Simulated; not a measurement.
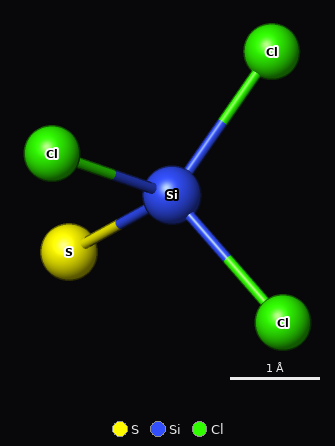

Figure 1. The input geometry (ball-and-stick view, seen at a tilt).

# Run report: SiSCl3, molecular dynamics

The run: molecular dynamics of SiSCl3, multiplicity 2, SMILES [S][Si](Cl)(Cl)Cl. Method and program: UKS revPBE/def2-SVP.

The geometry comes from this level: PBE0-D4/def2-TZVP.

The input:
```yaml
crystal:
  periodic: [false, false, false]
  atoms:
    - {symbol: S, position_ang: [-0.957708, -0.126041, 1.840653]}
    - {symbol: Si, position_ang: [-0.006642, 0.003745, -0.023666]}
    - {symbol: Cl, position_ang: [1.606381, -1.219432, 0.152065]}
    - {symbol: Cl, position_ang: [-1.189584, -0.622665, -1.548791]}
    - {symbol: Cl, position_ang: [0.597453, 1.890794, -0.461662]}
basis:
  gaussian: {orbitals: def2-SVP}
magnetization: {spin_polarized: true, initial_magnetization: 1}
hamiltonian: {xc: {name: revPBE}}
md: {timestep: 1 fs, n_steps: 30, ensemble: nvt_nose_hoover, temperature: 500, initial_velocities: maxwell_boltzmann, seed: 974}
```

Run on 4 threads of AMD EPYC, 15 GiB of memory available, shared host.

Command:
```bash
dft run in.yaml --threads 4 --pin off --events-out ev --progress --plain --max-ram 10444MiB
```

The program's output:
```
Functional definition: revPBE
  name "revPBE"
  cite "Zhang & Yang, Phys. Rev. Lett. 80, 890 (1998) doi:10.1103/PhysRevLett.80.890"
  cite "Perdew, Burke & Ernzerhof, Phys. Rev. Lett. 77, 3865 (1996) doi:10.1103/PhysRevLett.77.3865"
  parameter kappa = 1.245
  parameter beta = 0.06672455060314922
  exchange = pbe_x(kappa = kappa, mu = beta*pi^2/3)
  correlation = pbe_c(beta = beta)
986 factors; their error is unknown
mean field evaluation 1: about -56255.7645 eV, gradient 1.0e1 eV
mean field evaluation 2: about -56255.6972 eV, gradient 1.1e1 eV
mean field evaluation 4: about -56256.3210 eV, gradient 4.6e-1 eV
mean field evaluation 8: about -56256.2401 eV, gradient 1.9e-2 eV
mean field evaluation 16: about -56256.2401 eV, gradient 1.7e-4 eV
mean field evaluation 32: about -56253.4017 eV, gradient 9.9e0 eV
mean field -56256.24006816 eV, -2067.3786906559 hartree, gradient 9.5e-8 eV, S^2 0.752507; 5 other end points of the search recorded, 0 dependent functions left out
the calculation of the forces begins
reference -56256.24009908 eV, -2067.3786917922 hartree; 41, 40 occupied and 49, 50 virtual orbitals, 986 factors
md step     0: t =     0.00 fs  T =   500.0 K  F+E_penalty+E_count = -56256.24006816 eV  E_kin = 0.193890 eV  conserved = -56256.04617816 eV  (178 SCF iters)
these checks for a lower state are left out or cut short: starts, cluster_reference, orbital_swaps, neighbouring_geometries, increment
986 factors; their error is unknown
mean field evaluation 64: about -56256.3109 eV, gradient 8.4e-4 eV
mean field -56256.22871019 eV, -2067.3782732581 hartree, gradient 2.2e-6 eV, S^2 0.752504; 0 other end points of the search recorded, 0 dependent functions left out
the calculation of the forces begins
reference -56256.22874109 eV, -2067.3782743937 hartree; 41, 40 occupied and 49, 50 virtual orbitals, 986 factors
md step     1: t =     1.00 fs  T =   470.8 K  F+E_penalty+E_count = -56256.22871019 eV  E_kin = 0.182551 eV  conserved = -56256.04615931 eV  (56 SCF iters)
[... from here on the SCF iterations and repeated set-up lines of each step are left out, up to the last step ...]
md step     2: t =     2.00 fs  T =   440.1 K  F+E_penalty+E_count = -56256.21680093 eV  E_kin = 0.170666 eV  conserved = -56256.04613764 eV  (54 SCF iters)
md step     3: t =     3.00 fs  T =   409.0 K  F+E_penalty+E_count = -56256.20469359 eV  E_kin = 0.158588 eV  conserved = -56256.04611393 eV  (55 SCF iters)
md step     4: t =     4.00 fs  T =   378.3 K  F+E_penalty+E_count = -56256.19277192 eV  E_kin = 0.146703 eV  conserved = -56256.04608909 eV  (46 SCF iters)
md step     5: t =     5.00 fs  T =   349.2 K  F+E_penalty+E_count = -56256.18143530 eV  E_kin = 0.135408 eV  conserved = -56256.04606432 eV  (46 SCF iters)
md step     6: t =     6.00 fs  T =   322.6 K  F+E_penalty+E_count = -56256.17108065 eV  E_kin = 0.125101 eV  conserved = -56256.04604067 eV  (46 SCF iters)
md step     7: t =     7.00 fs  T =   299.5 K  F+E_penalty+E_count = -56256.16208376 eV  E_kin = 0.116155 eV  conserved = -56256.04601961 eV  (46 SCF iters)
md step     8: t =     8.00 fs  T =   280.8 K  F+E_penalty+E_count = -56256.15477890 eV  E_kin = 0.108905 eV  conserved = -56256.04600213 eV  (48 SCF iters)
md step     9: t =     9.00 fs  T =   267.2 K  F+E_penalty+E_count = -56256.14944115 eV  E_kin = 0.103625 eV  conserved = -56256.04598926 eV  (43 SCF iters)
md step    10: t =    10.00 fs  T =   259.2 K  F+E_penalty+E_count = -56256.14627056 eV  E_kin = 0.100515 eV  conserved = -56256.04598175 eV  (44 SCF iters)
md step    11: t =    11.00 fs  T =   257.1 K  F+E_penalty+E_count = -56256.14538087 eV  E_kin = 0.099688 eV  conserved = -56256.04597995 eV  (44 SCF iters)
md step    12: t =    12.00 fs  T =   260.9 K  F+E_penalty+E_count = -56256.14679343 eV  E_kin = 0.101168 eV  conserved = -56256.04598388 eV  (44 SCF iters)
md step    13: t =    13.00 fs  T =   270.5 K  F+E_penalty+E_count = -56256.15043687 eV  E_kin = 0.104885 eV  conserved = -56256.04599318 eV  (44 SCF iters)
md step    14: t =    14.00 fs  T =   285.4 K  F+E_penalty+E_count = -56256.15615236 eV  E_kin = 0.110683 eV  conserved = -56256.04600723 eV  (45 SCF iters)
md step    15: t =    15.00 fs  T =   305.1 K  F+E_penalty+E_count = -56256.16370375 eV  E_kin = 0.118329 eV  conserved = -56256.04602517 eV  (47 SCF iters)
md step    16: t =    16.00 fs  T =   328.9 K  F+E_penalty+E_count = -56256.17279134 eV  E_kin = 0.127527 eV  conserved = -56256.04604598 eV  (51 SCF iters)
md step    17: t =    17.00 fs  T =   355.7 K  F+E_penalty+E_count = -56256.18306810 eV  E_kin = 0.137932 eV  conserved = -56256.04606871 eV  (51 SCF iters)
md step    18: t =    18.00 fs  T =   384.7 K  F+E_penalty+E_count = -56256.19415656 eV  E_kin = 0.149168 eV  conserved = -56256.04609231 eV  (50 SCF iters)
md step    19: t =    19.00 fs  T =   414.8 K  F+E_penalty+E_count = -56256.20566581 eV  E_kin = 0.160846 eV  conserved = -56256.04611589 eV  (50 SCF iters)
md step    20: t =    20.00 fs  T =   445.0 K  F+E_penalty+E_count = -56256.21720733 eV  E_kin = 0.172578 eV  conserved = -56256.04613854 eV  (50 SCF iters)
md step    21: t =    21.00 fs  T =   474.5 K  F+E_penalty+E_count = -56256.22840973 eV  E_kin = 0.183992 eV  conserved = -56256.04615957 eV  (50 SCF iters)
md step    22: t =    22.00 fs  T =   502.2 K  F+E_penalty+E_count = -56256.23893132 eV  E_kin = 0.194744 eV  conserved = -56256.04617802 eV  (51 SCF iters)
md step    23: t =    23.00 fs  T =   527.4 K  F+E_penalty+E_count = -56256.24847213 eV  E_kin = 0.204533 eV  conserved = -56256.04619330 eV  (50 SCF iters)
md step    24: t =    24.00 fs  T =   549.6 K  F+E_penalty+E_count = -56256.25678295 eV  E_kin = 0.213106 eV  conserved = -56256.04620499 eV  (50 SCF iters)
md step    25: t =    25.00 fs  T =   568.0 K  F+E_penalty+E_count = -56256.26367183 eV  E_kin = 0.220267 eV  conserved = -56256.04621275 eV  (88 SCF iters)
md step    26: t =    26.00 fs  T =   582.5 K  F+E_penalty+E_count = -56256.26900740 eV  E_kin = 0.225882 eV  conserved = -56256.04621672 eV  (75 SCF iters)
md step    27: t =    27.00 fs  T =   592.8 K  F+E_penalty+E_count = -56256.27271743 eV  E_kin = 0.229874 eV  conserved = -56256.04621714 eV  (50 SCF iters)
md step    28: t =    28.00 fs  T =   598.9 K  F+E_penalty+E_count = -56256.27478460 eV  E_kin = 0.232223 eV  conserved = -56256.04621439 eV  (46 SCF iters)
md step    29: t =    29.00 fs  T =   600.7 K  F+E_penalty+E_count = -56256.27523963 eV  E_kin = 0.232956 eV  conserved = -56256.04620907 eV  (47 SCF iters)
these checks for a lower state are left out or cut short: starts, cluster_reference, orbital_swaps, neighbouring_geometries, increment
986 factors; their error is unknown
mean field -56256.27415311 eV, -2067.3799432546 hartree, gradient 6.6e-6 eV, S^2 0.752515; 0 other end points of the search recorded, 0 dependent functions left out
the calculation of the forces begins
reference -56256.27418428 eV, -2067.3799444000 hartree; 41, 40 occupied and 49, 50 virtual orbitals, 986 factors
986 factors; their error is unknown
mean field evaluation 448: about -56256.3562 eV, gradient 9.1e-2 eV
mean field evaluation 480: about -56256.2636 eV, gradient 9.7e-1 eV
mean field -56256.27415311 eV, -2067.3799432546 hartree, gradient 6.6e-6 eV, S^2 0.752515; 7 other end points of the search recorded, 0 dependent functions left out
the calculation of the forces begins
reference -56256.27418428 eV, -2067.3799444000 hartree; 41, 40 occupied and 49, 50 virtual orbitals, 986 factors
md step    30: t =    30.00 fs  T =   598.6 K  F+E_penalty+E_count = -56256.27415311 eV  E_kin = 0.232140 eV  conserved = -56256.04620193 eV  (193 SCF iters)
```

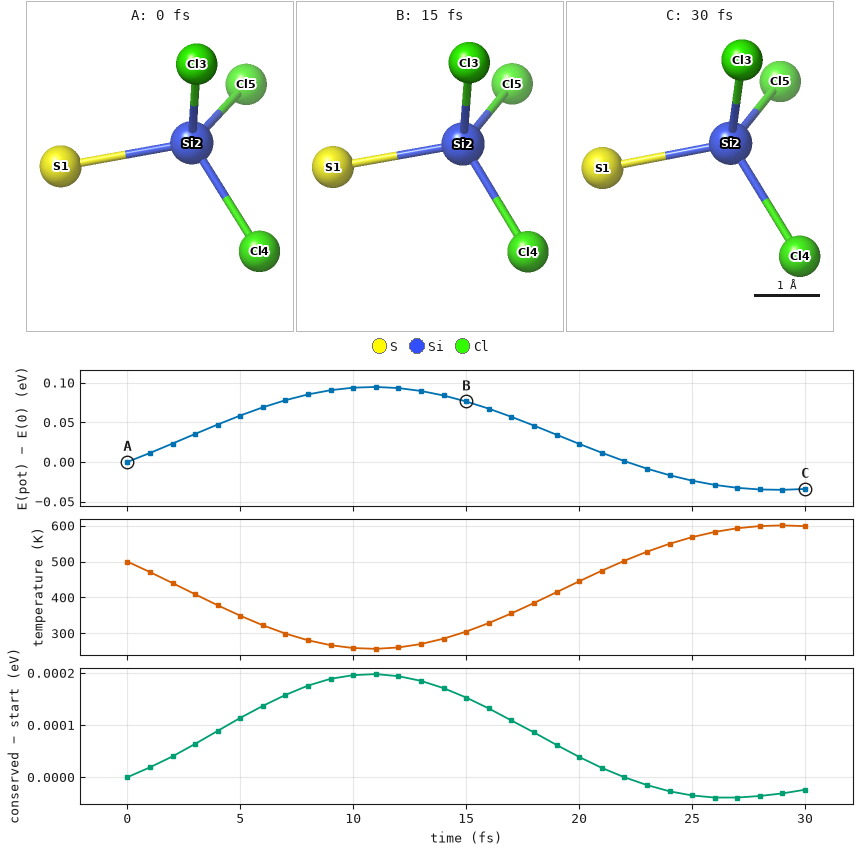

Figure 2. Frames of the molecular dynamics (ball-and-stick, seen at a tilt) above the curves, on which the letters mark them. The trajectory kept here has 31 frames over 30 fs. The temperature starts at 500 K, ranges from 257 to 601 K and averages 489 K over the second half. The potential energy ends 0.034 eV below its first value. The conserved quantity stays within 0.00024 eV. After an unweighted best fit of the last frame on the first, the root-mean-square displacement is 0.11 Å.

```
Total energy: -56256.27418428 eV, -2067.3799444000 hartree
Atom 0 at    -1.012365    -0.001341     1.815817 Å, force    -0.265142     0.085904     0.433507 eV/Å
Atom 1 at    -0.001819    -0.058723    -0.011392 Å, force     0.091392     0.062167    -0.578790 eV/Å
Atom 2 at     1.700774    -1.235737     0.086510 Å, force    -0.081233    -0.100538    -0.159739 eV/Å
Atom 3 at    -1.248892    -0.684124    -1.575315 Å, force     0.360906     0.035746     0.267231 eV/Å
Atom 4 at     0.607977     1.905272    -0.356846 Å, force    -0.105923    -0.083279     0.037791 eV/Å
Dipole moment:    -0.015087    -0.003988     0.042704 e Å
```

Trajectory as extended XYZ (Å, eV, eV/Å), 18 of the 31 frames kept, from step=0 to step=30:
```
5
Properties=species:S:1:pos:R:3:forces:R:3 step=0 time_fs=0.0 energy=-56256.24007 temperature=500.0
S    -0.9577   -0.1260    1.8407   -0.1841  -0.0537   0.4268
Si   -0.0066    0.0037   -0.0237   -0.3089   0.0681   0.3498
Cl    1.6064   -1.2194    0.1521    0.7189  -0.5533   0.0979
Cl   -1.1896   -0.6227   -1.5488   -0.5080  -0.2860  -0.6774
Cl    0.5975    1.8908   -0.4617    0.2821   0.8249  -0.1970
5
Properties=species:S:1:pos:R:3:forces:R:3 step=2 time_fs=2.0 energy=-56256.21680 temperature=440.1
S    -0.9595   -0.1172    1.8345   -0.1877  -0.0711   0.4424
Si   -0.0072    0.0009   -0.0312   -0.2263   0.0099   0.6174
Cl    1.6085   -1.2166    0.1475    0.7334  -0.5822   0.0961
Cl   -1.1878   -0.6233   -1.5420   -0.6566  -0.3694  -0.8937
Cl    0.5956    1.8828   -0.4523    0.3372   1.0129  -0.2623
5
Properties=species:S:1:pos:R:3:forces:R:3 step=4 time_fs=4.0 energy=-56256.19277 temperature=378.3
S    -0.9614   -0.1085    1.8288   -0.1908  -0.0872   0.4589
Si   -0.0082   -0.0020   -0.0379   -0.1271  -0.0470   0.8571
Cl    1.6114   -1.2144    0.1429    0.7259  -0.5954   0.0921
Cl   -1.1867   -0.6243   -1.5362   -0.7906  -0.4451  -1.0899
Cl    0.5941    1.8760   -0.4432    0.3826   1.1747  -0.3181
5
Properties=species:S:1:pos:R:3:forces:R:3 step=5 time_fs=5.0 energy=-56256.18143 temperature=349.2
S    -0.9625   -0.1042    1.8262   -0.1925  -0.0944   0.4681
Si   -0.0087   -0.0034   -0.0408   -0.0742  -0.0735   0.9606
Cl    1.6132   -1.2135    0.1407    0.7147  -0.5967   0.0892
Cl   -1.1864   -0.6250   -1.5337   -0.8486  -0.4783  -1.1762
Cl    0.5935    1.8730   -0.4388    0.4007   1.2429  -0.3417
5
Properties=species:S:1:pos:R:3:forces:R:3 step=7 time_fs=7.0 energy=-56256.16208 temperature=299.5
S    -0.9648   -0.0956    1.8214   -0.1969  -0.1061   0.4899
Si   -0.0098   -0.0064   -0.0457    0.0318  -0.1207   1.1247
Cl    1.6172   -1.2122    0.1364    0.6790  -0.5902   0.0815
Cl   -1.1866   -0.6267   -1.5297   -0.9395  -0.5317  -1.3172
Cl    0.5926    1.8681   -0.4303    0.4256   1.3487  -0.3790
5
Properties=species:S:1:pos:R:3:forces:R:3 step=9 time_fs=9.0 energy=-56256.14944 temperature=267.2
S    -0.9674   -0.0872    1.8172   -0.2028  -0.1126   0.5167
Si   -0.0109   -0.0095   -0.0489    0.1293  -0.1588   1.2201
Cl    1.6221   -1.2116    0.1321    0.6289  -0.5735   0.0710
Cl   -1.1879   -0.6290   -1.5271   -0.9889  -0.5640  -1.4066
Cl    0.5922    1.8647   -0.4221    0.4335   1.4090  -0.4013
5
Properties=species:S:1:pos:R:3:forces:R:3 step=11 time_fs=11.0 energy=-56256.14538 temperature=257.1
S    -0.9702   -0.0789    1.8136   -0.2106  -0.1110   0.5480
Si   -0.0118   -0.0129   -0.0506    0.2097  -0.1879   1.2385
Cl    1.6276   -1.2116    0.1279    0.5681  -0.5492   0.0568
Cl   -1.1902   -0.6320   -1.5261   -0.9898  -0.5723  -1.4368
Cl    0.5922    1.8628   -0.4145    0.4226   1.4204  -0.4066
5
Properties=species:S:1:pos:R:3:forces:R:3 step=12 time_fs=12.0 energy=-56256.14679 temperature=260.9
S    -0.9717   -0.0748    1.8121   -0.2153  -0.1061   0.5648
Si   -0.0121   -0.0146   -0.0507    0.2416  -0.1994   1.2181
Cl    1.6306   -1.2119    0.1258    0.5350  -0.5349   0.0479
Cl   -1.1918   -0.6337   -1.5262   -0.9712  -0.5672  -1.4286
Cl    0.5924    1.8625   -0.4108    0.4100   1.4076  -0.4022
5
Properties=species:S:1:pos:R:3:forces:R:3 step=14 time_fs=14.0 energy=-56256.15615 temperature=285.4
S    -0.9749   -0.0666    1.8095   -0.2271  -0.0862   0.5988
Si   -0.0126   -0.0184   -0.0498    0.2875  -0.2177   1.1209
Cl    1.6370   -1.2128    0.1217    0.4658  -0.5027   0.0251
Cl   -1.1957   -0.6376   -1.5275   -0.8971  -0.5396  -1.3660
Cl    0.5932    1.8629   -0.4037    0.3708   1.3462  -0.3787
5
Properties=species:S:1:pos:R:3:forces:R:3 step=16 time_fs=16.0 energy=-56256.17279 temperature=328.9
S    -0.9783   -0.0586    1.8076   -0.2432  -0.0522   0.6291
Si   -0.0126   -0.0225   -0.0474    0.3107  -0.2302   0.9574
Cl    1.6439   -1.2142    0.1176    0.3962  -0.4661  -0.0054
Cl   -1.2006   -0.6420   -1.5302   -0.7795  -0.4920  -1.2455
Cl    0.5943    1.8647   -0.3971    0.3158   1.2405  -0.3356
5
Properties=species:S:1:pos:R:3:forces:R:3 step=18 time_fs=18.0 energy=-56256.19416 temperature=384.7
S    -0.9821   -0.0506    1.8065   -0.2652  -0.0079   0.6502
Si   -0.0122   -0.0268   -0.0437    0.3155  -0.2349   0.7437
Cl    1.6513   -1.2162    0.1135    0.3288  -0.4245  -0.0429
Cl   -1.2063   -0.6471   -1.5344   -0.6298  -0.4292  -1.0744
Cl    0.5958    1.8680   -0.3908    0.2507   1.0966  -0.2766
5
Properties=species:S:1:pos:R:3:forces:R:3 step=19 time_fs=19.0 energy=-56256.20567 temperature=414.8
S    -0.9841   -0.0466    1.8062   -0.2781   0.0154   0.6558
Si   -0.0119   -0.0291   -0.0414    0.3125  -0.2329   0.6240
Cl    1.6551   -1.2173    0.1114    0.2962  -0.4015  -0.0632
Cl   -1.2095   -0.6497   -1.5369   -0.5470  -0.3937  -0.9731
Cl    0.5966    1.8700   -0.3878    0.2164   1.0127  -0.2435
5
Properties=species:S:1:pos:R:3:forces:R:3 step=21 time_fs=21.0 energy=-56256.22841 temperature=474.5
S    -0.9884   -0.0386    1.8063   -0.3049   0.0576   0.6547
Si   -0.0108   -0.0340   -0.0362    0.2977  -0.2164   0.3714
Cl    1.6630   -1.2200    0.1072    0.2322  -0.3511  -0.1024
Cl   -1.2162   -0.6554   -1.5427   -0.3736  -0.3170  -0.7479
Cl    0.5985    1.8750   -0.3819    0.1486   0.8269  -0.1758
5
Properties=species:S:1:pos:R:3:forces:R:3 step=23 time_fs=23.0 energy=-56256.24847 temperature=527.4
S    -0.9930   -0.0306    1.8071   -0.3258   0.0867   0.6364
Si   -0.0094   -0.0392   -0.0305    0.2715  -0.1803   0.1171
Cl    1.6712   -1.2230    0.1029    0.1675  -0.2960  -0.1339
Cl   -1.2233   -0.6615   -1.5494   -0.1977  -0.2355  -0.5063
Cl    0.6005    1.8808   -0.3762    0.0846   0.6251  -0.1133
5
Properties=species:S:1:pos:R:3:forces:R:3 step=25 time_fs=25.0 energy=-56256.26367 temperature=568.0
S    -0.9980   -0.0224    1.8088   -0.3324   0.1000   0.6008
Si   -0.0076   -0.0446   -0.0247    0.2330  -0.1250  -0.1225
Cl    1.6795   -1.2263    0.0984    0.0998  -0.2388  -0.1535
Cl   -1.2307   -0.6678   -1.5566   -0.0256  -0.1529  -0.2648
Cl    0.6027    1.8874   -0.3706    0.0252   0.4167  -0.0599
5
Properties=species:S:1:pos:R:3:forces:R:3 step=26 time_fs=26.0 energy=-56256.26901 temperature=582.5
S    -1.0007   -0.0182    1.8098   -0.3285   0.1015   0.5764
Si   -0.0066   -0.0474   -0.0218    0.2092  -0.0916  -0.2325
Cl    1.6838   -1.2281    0.0962    0.0646  -0.2103  -0.1589
Cl   -1.2344   -0.6710   -1.5603    0.0577  -0.1123  -0.1483
Cl    0.6037    1.8908   -0.3679   -0.0030   0.3127  -0.0367
5
Properties=species:S:1:pos:R:3:forces:R:3 step=28 time_fs=28.0 energy=-56256.27479 temperature=598.9
S    -1.0064   -0.0099    1.8125   -0.3061   0.0971   0.5140
Si   -0.0043   -0.0530   -0.0163    0.1541  -0.0172  -0.4262
Cl    1.6923   -1.2318    0.0914   -0.0076  -0.1544  -0.1626
Cl   -1.2418   -0.6775   -1.5678    0.2161  -0.0348   0.0709
Cl    0.6059    1.8980   -0.3624   -0.0565   0.1094   0.0039
5
Properties=species:S:1:pos:R:3:forces:R:3 step=30 time_fs=30.0 energy=-56256.27415 temperature=598.6
S    -1.0124   -0.0013    1.8158   -0.2651   0.0859   0.4335
Si   -0.0018   -0.0587   -0.0114    0.0914   0.0622  -0.5788
Cl    1.7008   -1.2357    0.0865   -0.0812  -0.1005  -0.1597
Cl   -1.2489   -0.6841   -1.5753    0.3609   0.0357   0.2672
Cl    0.6080    1.9053   -0.3568   -0.1059  -0.0833   0.0378
```

Summary:

| quantity | value |
| --- | --- |
| outcome | finished |
| mean temperature over the second half | 489 K |
| trajectory | 30 steps, 30 fs |
| ensemble | nvt_nose_hoover |
| temperature in the input | 500 K |
| time step | 1 fs |
| potential energy (last step) | −56256.2742 eV |
| ⟨S²⟩ (last step) | 0.753 |
| SCF solution under orbital rotations (last step) | stable |
| largest force (length of the vector) (last step) | 0.589 eV/Å |
| dipole moment (last step) | 0.22 D |
| wall time | 38 s (CPU time 2.3 min) |
| peak memory | 0.24 GiB |

So short a trajectory is not equilibrated.
